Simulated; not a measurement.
# 1T-MnO₂ bilayer: density of states by spin

1T-MnO₂ bilayer, with a = 2.855 Å in the plane. Computed with PBEsol+U (a plane-wave cutoff of 420 eV and 18 × 18 × 1 k-points). An effective U acts on Mn d (3.9 eV). Moments: Mn 2.8 μB, all in one direction; whether another order lies lower isn't shown here. The curves are smoothed (Gaussian, σ = 0.1 eV).

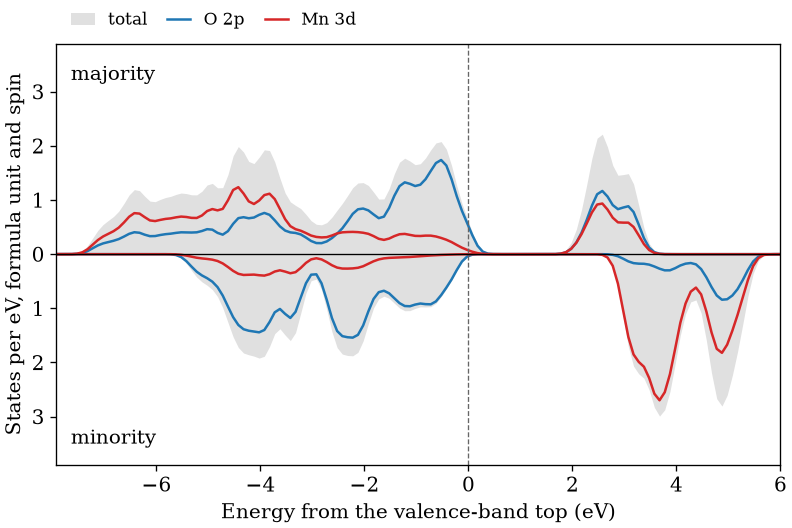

The net spin moment, the surplus of filled majority states, is 3.00 μB per formula unit. The gap is 2.0 eV wide, both spins counted. Averaged over filled and empty states, the Mn 3d states of the two spins are centred at −3.4 and 2.2 eV, an exchange splitting of 5.6 eV, to which U adds.

The run (SCF, states at listed k-points, fields at the nuclei and DOS, PBEsol+U, spin-polarised, MnO2, 6 atoms, k-mesh 18×18×1, cutoff 420 eV) took 22 s on 4 threads of Intel Xeon Platinum 8488C (Sapphire Rapids), shared host.
